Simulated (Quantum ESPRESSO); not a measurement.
# Angle-resolved view of monolayer T-MgBr2, strain -1 %, part 2 of 3

Aim: the bands that angle-resolved photoemission would see on monolayer T-MgBr2, strain -1 %, and the vacuum level.

Quantum ESPRESSO 7.5; DFT, PBEsol, plane waves, ultrasoft GBRV pseudopotentials, scalar-relativistic.

So far, gap on the k-mesh (eV): step 2 (relaxation) 4.87.

## Step 3: Self-consistent run

The self-consistent run comes first.

scf.in reads:

```
&control
  calculation = 'scf'
  prefix = 'pes'
  outdir = './tmp'
  pseudo_dir = './pp'
  tprnfor = .true.
/
&system
  ibrav = 0
  nat = 3
  ntyp = 2
  ecutwfc = 40.0
  ecutrho = 200.0
  occupations = 'smearing'
  nbnd = 20
  smearing = 'fd'
  degauss = 0.00147
/
&electrons
  conv_thr = 1.8e-08
  mixing_beta = 0.3
  electron_maxstep = 120
  mixing_mode = 'local-TF'
/
ATOMIC_SPECIES
Br 79.9040 br_pbesol_v1.4.uspp.F.UPF
Mg 24.3050 mg_pbesol_v1.4.uspp.F.UPF
CELL_PARAMETERS angstrom
 3.771900000 0.000000000 0.000000000
 -1.885950000 3.266559700 0.000000000
 0.000000000 0.000000000 18.129999440
ATOMIC_POSITIONS crystal
Br 0.333333330 0.666666670 0.583499530
Mg 0.000000000 0.000000000 0.500000000
Br 0.666666670 0.333333330 0.416500470
K_POINTS automatic
12 12 1 0 0 0
```

The run is started by

```sh
$ OMP_NUM_THREADS=1 mpirun -n 4 pw.x -nk 4 -in scf.in > scf.out
```

What it wrote:

```text
[banner, memory and clock lines left out]
Program PWSCF v.7.5 starts

          URL

     Message from routine setup:
     using ibrav=0 with symmetry is DISCOURAGED, use correct ibrav instead

     G-vector sticks info

     bravais-lattice index     =            0
     lattice parameter (alat)  =       7.1279  a.u.
     unit-cell volume          =    1507.4578 (a.u.)^3
     number of atoms/cell      =            3
     number of atomic types    =            2
     number of electrons       =        24.00
     number of Kohn-Sham states=           20
     kinetic-energy cutoff     =      40.0000  Ry
     charge density cutoff     =     200.0000  Ry
     scf convergence threshold =      1.8E-08
     mixing beta               =       0.3000
     number of iterations used =            8  local-TF  mixing
     Exchange-correlation= SLA  PW   PSX  PSC
                           (   1   4  10   8   0   0   0)

     celldm(1)=   7.127858  celldm(2)=   0.000000  celldm(3)=   0.000000
     celldm(4)=   0.000000  celldm(5)=   0.000000  celldm(6)=   0.000000

     crystal axes: (cart. coord. in units of alat)
               a(1) = (   1.000000   0.000000   0.000000 )
               a(2) = (  -0.500000   0.866025   0.000000 )
               a(3) = (   0.000000   0.000000   4.806596 )

     reciprocal axes: (cart. coord. in units 2 pi/alat)
               b(1) = (  1.000000  0.577351 -0.000000 )
               b(2) = (  0.000000  1.154701  0.000000 )
               b(3) = (  0.000000 -0.000000  0.208047 )

     PseudoPot. # 1 for Br read from file:
     ./pp/br_pbesol_v1.4.uspp.F.UPF
     Pseudo is Ultrasoft + core correction, Zval =  7.0
     Generated by new atomic code, or converted to UPF format
     Using radial grid of  879 points,  6 beta functions with:
                l(1) =   0
                l(2) =   0
                l(3) =   1
                l(4) =   1
                l(5) =   2
                l(6) =   2
     Q(r) pseudized with  8 coefficients,  rinner =    1.200   1.200   1.200
                                                       1.200   1.200

     PseudoPot. # 2 for Mg read from file:
     ./pp/mg_pbesol_v1.4.uspp.F.UPF
     Pseudo is Ultrasoft, Zval = 10.0
     Generated by new atomic code, or converted to UPF format
     Using radial grid of  821 points,  7 beta functions with:
                l(1) =   0
                l(2) =   0
                l(3) =   0
                l(4) =   1
                l(5) =   1
                l(6) =   2
                l(7) =   2
     Q(r) pseudized with  8 coefficients,  rinner =    1.200   1.200   1.200
                                                       1.200   1.200

     atomic species   valence    mass     pseudopotential
     Br                7.00    79.90400     Br( 1.00)
     Mg               10.00    24.30500     Mg( 1.00)

     12 Sym. Ops., with inversion, found

   Cartesian axes

     site n.     atom                  positions (alat units)
         1        Br     tau(   1) = (  -0.0000000   0.5773500   2.8046465  )
         2        Mg     tau(   2) = (   0.0000000   0.0000000   2.4032980  )
         3        Br     tau(   3) = (   0.5000000   0.2886750   2.0019495  )

     number of k points=    19  Fermi-Dirac smearing, width (Ry)=  0.0015
                       cart. coord. in units 2pi/alat
        k(    1) = (   0.0000000   0.0000000   0.0000000), wk =   0.0138889
        k(    2) = (   0.0000000   0.0962251   0.0000000), wk =   0.0833333
        k(    3) = (   0.0000000   0.1924502   0.0000000), wk =   0.0833333
        k(    4) = (   0.0000000   0.2886753   0.0000000), wk =   0.0833333
        k(    5) = (   0.0000000   0.3849004   0.0000000), wk =   0.0833333
        k(    6) = (   0.0000000   0.4811254   0.0000000), wk =   0.0833333
        k(    7) = (   0.0000000  -0.5773505   0.0000000), wk =   0.0416667
        k(    8) = (   0.0833333   0.1443376   0.0000000), wk =   0.0833333
        k(    9) = (   0.0833333   0.2405627   0.0000000), wk =   0.1666667
        k(   10) = (   0.0833333   0.3367878   0.0000000), wk =   0.1666667
        k(   11) = (   0.0833333   0.4330129   0.0000000), wk =   0.1666667
        k(   12) = (   0.0833333   0.5292380   0.0000000), wk =   0.1666667
        k(   13) = (   0.1666667   0.2886753   0.0000000), wk =   0.0833333
        k(   14) = (   0.1666667   0.3849004   0.0000000), wk =   0.1666667
        k(   15) = (   0.1666667   0.4811254   0.0000000), wk =   0.1666667
        k(   16) = (   0.1666667   0.5773505   0.0000000), wk =   0.0833333
        k(   17) = (   0.2500000   0.4330129   0.0000000), wk =   0.0833333
        k(   18) = (   0.2500000   0.5292380   0.0000000), wk =   0.1666667
        k(   19) = (   0.3333333   0.5773505   0.0000000), wk =   0.0277778

     Dense  grid:    71873 G-vectors     FFT dimensions: (  36,  36, 160)

     Smooth grid:    51599 G-vectors     FFT dimensions: (  30,  30, 144)

     Initial potential from superposition of free atoms

     starting charge      23.6997, renormalised to      24.0000

     negative rho (up, down):  4.312E-04 0.000E+00
     Starting wfcs are   13 randomized atomic wfcs +    7 random wfcs

     per-process dynamical memory:    60.8 Mb

     Self-consistent Calculation

     iteration #  1     ecut=    40.00 Ry     beta= 0.30
     Davidson diagonalization with overlap
     ethr =  1.00E-02,  avg # of iterations =  8.7

     Threshold (ethr) on eigenvalues was too large:
     Diagonalizing with lowered threshold

     Davidson diagonalization with overlap
     ethr =  2.99E-04,  avg # of iterations =  8.6

     negative rho (up, down):  7.469E-05 0.000E+00

     total energy              =    -206.49487669 Ry
     estimated scf accuracy    <       0.07053458 Ry

     iteration #  2     ecut=    40.00 Ry     beta= 0.30
     Davidson diagonalization with overlap
     ethr =  2.94E-04,  avg # of iterations =  1.1

     negative rho (up, down):  5.996E-08 0.000E+00

     total energy              =    -206.46470076 Ry
     estimated scf accuracy    <       0.04818978 Ry

     iteration #  3     ecut=    40.00 Ry     beta= 0.30
     Davidson diagonalization with overlap
     ethr =  2.01E-04,  avg # of iterations =  2.0

     total energy              =    -206.47143177 Ry
     estimated scf accuracy    <       0.00310964 Ry

     iteration #  4     ecut=    40.00 Ry     beta= 0.30
     Davidson diagonalization with overlap
     ethr =  1.30E-05,  avg # of iterations = 13.6

     total energy              =    -206.47209122 Ry
     estimated scf accuracy    <       0.00109780 Ry

     iteration #  5     ecut=    40.00 Ry     beta= 0.30
     Davidson diagonalization with overlap
     ethr =  4.57E-06,  avg # of iterations =  5.4

     negative rho (up, down):  2.132E-08 0.000E+00

     total energy              =    -206.47210913 Ry
     estimated scf accuracy    <       0.00029382 Ry

     iteration #  6     ecut=    40.00 Ry     beta= 0.30
     Davidson diagonalization with overlap
     c_bands:  1 eigenvalues not converged
     ethr =  1.22E-06,  avg # of iterations =  8.3

     negative rho (up, down):  8.257E-07 0.000E+00

     total energy              =    -206.47212672 Ry
     estimated scf accuracy    <       0.00009720 Ry

     iteration #  7     ecut=    40.00 Ry     beta= 0.30
     Davidson diagonalization with overlap
     ethr =  4.05E-07,  avg # of iterations =  7.3

     negative rho (up, down):  9.534E-06 0.000E+00

     total energy              =    -206.47216384 Ry
     estimated scf accuracy    <       0.00000376 Ry

     iteration #  8     ecut=    40.00 Ry     beta= 0.30
     Davidson diagonalization with overlap
     ethr =  1.56E-08,  avg # of iterations =  7.6

     negative rho (up, down):  4.471E-05 0.000E+00

     total energy              =    -206.47217046 Ry
     estimated scf accuracy    <       0.00000121 Ry

     iteration #  9     ecut=    40.00 Ry     beta= 0.30
     Davidson diagonalization with overlap
     ethr =  5.06E-09,  avg # of iterations =  4.4

     negative rho (up, down):  4.675E-05 0.000E+00

     total energy              =    -206.47217062 Ry
     estimated scf accuracy    <       0.00000052 Ry

     iteration # 10     ecut=    40.00 Ry     beta= 0.30
     Davidson diagonalization with overlap
     ethr =  2.17E-09,  avg # of iterations =  2.3

     negative rho (up, down):  5.533E-05 0.000E+00

     total energy              =    -206.47217067 Ry
     estimated scf accuracy    <       0.00000023 Ry

     iteration # 11     ecut=    40.00 Ry     beta= 0.30
     Davidson diagonalization with overlap
     ethr =  9.46E-10,  avg # of iterations =  3.7

     negative rho (up, down):  5.508E-05 0.000E+00

     total energy              =    -206.47217070 Ry
     estimated scf accuracy    <       0.00000005 Ry

     iteration # 12     ecut=    40.00 Ry     beta= 0.30
     Davidson diagonalization with overlap
     ethr =  2.12E-10,  avg # of iterations =  4.9

     negative rho (up, down):  7.691E-05 0.000E+00

     End of self-consistent calculation

          k = 0.0000 0.0000 0.0000 (  6459 PWs)   bands (ev):

   -77.5938 -44.5515 -44.5515 -44.5504 -17.5907 -17.0544  -6.8839  -4.4525
    -4.1330  -4.1330  -3.8048  -3.8048   1.0660   2.1745   3.1874   3.2803
     4.2310   5.2285   5.2286   5.3167

          k = 0.0000 0.0962 0.0000 (  6423 PWs)   bands (ev):

   -77.5938 -44.5517 -44.5515 -44.5504 -17.5549 -17.0335  -6.8479  -4.5939
    -4.2556  -4.2061  -4.0494  -3.8306   1.3553   2.4816   3.2790   3.3525
     4.2440   5.0241   5.2914   5.3708

          k = 0.0000 0.1925 0.0000 (  6415 PWs)   bands (ev):

   -77.5938 -44.5524 -44.5517 -44.5503 -17.4535 -16.9766  -6.7625  -5.1674
    -4.6085  -4.3836  -4.2876  -3.9132   1.9665   3.0053   3.4834   3.6050
     4.2142   4.8915   5.2275   5.6938

          k = 0.0000 0.2887 0.0000 (  6432 PWs)   bands (ev):

   -77.5937 -44.5534 -44.5519 -44.5501 -17.3045 -16.9005  -6.7226  -5.8605
    -5.1088  -4.5939  -4.3078  -4.0365   2.3695   2.9046   3.6644   4.0581
     4.5494   4.9089   5.4969   5.9190

          k = 0.0000 0.3849 0.0000 (  6426 PWs)   bands (ev):

   -77.5937 -44.5544 -44.5522 -44.5499 -17.1378 -16.8306  -6.9108  -6.3843
    -5.3160  -4.7806  -4.3597  -4.1621   2.0922   2.8898   3.6698   4.4578
     4.7977   5.4312   5.6643   5.9261

          k = 0.0000 0.4811 0.0000 (  6448 PWs)   bands (ev):

   -77.5936 -44.5551 -44.5523 -44.5498 -16.9943 -16.7930  -7.2189  -6.6837
    -5.2389  -4.9064  -4.4564  -4.2531   1.7627   2.8685   3.4360   4.7096
     5.3578   5.8630   6.0006   6.3262

          k = 0.0000-0.5774 0.0000 (  6456 PWs)   bands (ev):

   -77.5936 -44.5553 -44.5524 -44.5498 -16.9303 -16.7889  -7.3488  -6.7891
    -5.1537  -4.9505  -4.5222  -4.2861   1.6396   2.8712   3.3026   4.7085
     5.8323   6.2080   6.3549   6.6877

          k = 0.0833 0.1443 0.0000 (  6433 PWs)   bands (ev):

   -77.5938 -44.5522 -44.5517 -44.5503 -17.4863 -16.9946  -6.7865  -4.9443
    -4.5846  -4.2799  -4.2014  -3.9369   1.8096   2.9664   3.4276   3.5008
     4.1559   4.9720   5.0971   5.7215

          k = 0.0833 0.2406 0.0000 (  6428 PWs)   bands (ev):

[...]
4.2795   4.8761   5.2319   5.6796

          k = 0.0833 0.3368 0.0000 (  6433 PWs)   bands (ev):

[...]
4.7030   5.1501   5.5383   5.6709

          k = 0.0833 0.4330 0.0000 (  6446 PWs)   bands (ev):

[...]
5.0959   5.5953   5.8626   5.9987

          k = 0.0833 0.5292 0.0000 (  6458 PWs)   bands (ev):

[...]
5.4428   5.9221   6.4989   6.8316

          k = 0.1667 0.2887 0.0000 (  6419 PWs)   bands (ev):

[...]
4.5316   5.0024   5.2281   5.6819

          k = 0.1667 0.3849 0.0000 (  6435 PWs)   bands (ev):

[...]
5.1013   5.4168   5.6277   5.7967

          k = 0.1667 0.4811 0.0000 (  6446 PWs)   bands (ev):

[...]
5.4016   5.6814   6.2803   6.4968

          k = 0.1667 0.5774 0.0000 (  6452 PWs)   bands (ev):

   -77.5936 -44.5550 -44.5530 -44.5497 -16.8850 -16.7771  -7.1710  -6.6238
    -5.6316  -5.2599  -4.6281  -4.4510   2.2659   3.6655   3.9225   4.9186
     5.1252   6.4715   6.5490   6.8929

          k = 0.2500 0.4330 0.0000 (  6437 PWs)   bands (ev):

   -77.5936 -44.5546 -44.5531 -44.5498 -16.9491 -16.7733  -6.9531  -6.4219
    -5.8673  -5.2008  -4.8243  -4.3404   2.6459   3.7897   4.2759   5.1517
     5.4943   5.7436   5.9383   6.2162

          k = 0.2500 0.5292 0.0000 (  6467 PWs)   bands (ev):

   -77.5936 -44.5546 -44.5535 -44.5497 -16.8568 -16.7721  -6.9774  -6.4481
    -6.0694  -5.4929  -4.7012  -4.4511   2.5546   4.0113   4.2553   5.2286
     5.7632   6.1788   6.4716   6.7644

          k = 0.3333 0.5774 0.0000 (  6477 PWs)   bands (ev):

   -77.5936 -44.5542 -44.5541 -44.5497 -16.7974 -16.7974  -6.8505  -6.3348
    -6.3348  -5.7181  -4.5732  -4.5732   2.6027   4.1834   4.1834   5.8365
     6.2554   6.2554   6.3773   6.6552

     the Fermi energy is    -0.8652 ev

!    total energy              =    -206.47217071 Ry
     estimated scf accuracy    <       0.00000001 Ry
     smearing contrib. (-TS)   =       0.00000000 Ry
     internal energy E=F+TS    =    -206.47217071 Ry

     The total energy is F=E-TS. E is the sum of the following terms:
     one-electron contribution =    -647.73364186 Ry
     hartree contribution      =     322.09515562 Ry
     xc contribution           =     -56.08533014 Ry
     ewald contribution        =     175.25164567 Ry

     convergence has been achieved in  12 iterations

     negative rho (up, down):  7.691E-05 0.000E+00

     Forces acting on atoms (cartesian axes, Ry/au):

     atom    1 type  1   force =    -0.00000000   -0.00000000    0.00155444
     atom    2 type  2   force =    -0.00000000    0.00000000    0.00000000
     atom    3 type  1   force =     0.00000000    0.00000000   -0.00155444

     Total force =     0.002198     Total SCF correction =     0.000217

     XML data file, charge density, pseudopotentials, collected wavefunctions

                                        0.00s GPU  (     431 calls)
```

Elapsed: 29 s, on 4 MPI ranks of Arm Neoverse V1, shared host; 1.9 min of CPU time.

This step gave:

```yaml
free_energy: -2809.1970 eV
fermi_energy: -0.8652 eV
```

## Step 4: Planar potential and vacuum level

pp.x writes the bare plus Hartree potential and average.x takes its planar mean, whose flat part in the vacuum is the vacuum level.

pp.in reads:

```
&inputpp
  prefix = 'pes'
  outdir = './tmp'
  filplot = 'v.dat'
  plot_num = 11
/
```

average.in reads:

```
1
v.dat
1.0
400
3
3.779
```

The run is started by

```sh
$ OMP_NUM_THREADS=1 pp.x -in pp.in > pp.out
$ OMP_NUM_THREADS=1 average.x < average.in > average.out
```

What it wrote:

```text
[banner, memory and clock lines left out]
Program POST-PROC v.7.5 starts

          URL

     ./tmp/pes.save/

     IMPORTANT: XC functional enforced from input :
     Exchange-correlation= PBESOL
                           (   1   4  10   8   0   0   0)
     Any further DFT definition will be discarded
     Please, verify this is what you really want

     G-vector sticks info

     negative rho (up, down):  7.691E-05 0.000E+00

     Calling punch_plot, plot_num =  11
     Writing data to file  v.dat
     Message from routine chdens:
     namelist plot not found or invalid, exiting
```

Elapsed: 2.1 s, on 1 MPI rank.

This step gave:

* ionisation potential, upper face: 7.275 eV
* upper vacuum level less the lowest empty level (Kohn–Sham affinity): 2.404 eV
* ionisation potential, lower face: 7.275 eV

From the valence-band maximum. Table of planar mean, electrostatic potential by z:

| z (Å) | planar mean, electrostatic potential (eV) |
| --- | --- |
| 0 | 7.28 |
| 1 | 7.27 |
| 2 | 7.27 |
| 3 | 7.28 |
| 4 | 7.27 |
| 5 | 7.26 |
| 6 | 6.96 |
| 7 | 1.35 |
| 8 | 0.155 |
| 9 | -4.94 |
| 10 | -1.39 |
| 11 | 2.57 |
| 12 | 6.80 |
| 13 | 7.26 |
| 14 | 7.27 |
| 15 | 7.27 |
| 16 | 7.28 |
| 17 | 7.28 |
| 18 | 7.27 |

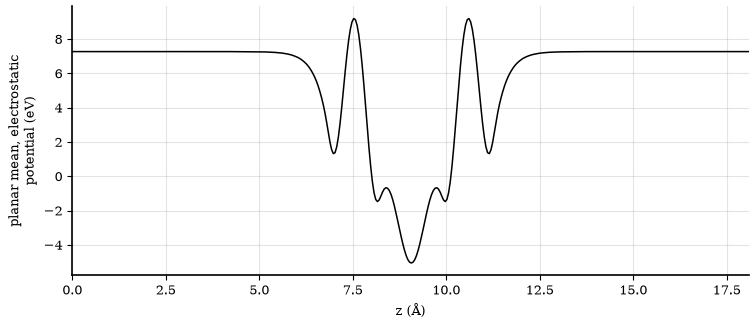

Planar mean, electrostatic potential, plotted against z.

(Part 2 of 3 ends here.)

[Logs are printed without paths, hosts, clocks, repeated set-up lines and the standing remarks that a program may print on its own settings, such as how far it seeks lower states.]

[Hosts, paths, dates, database ids (printed as entryN), source tags and the programs' standing remarks are cut or masked in the printed files.]

[Maps of the electrostatic potential energy from the unnamed code leave out the sawtooth potential of an applied field or a dipole correction, so their vacuum need not be flat; work functions include it.]
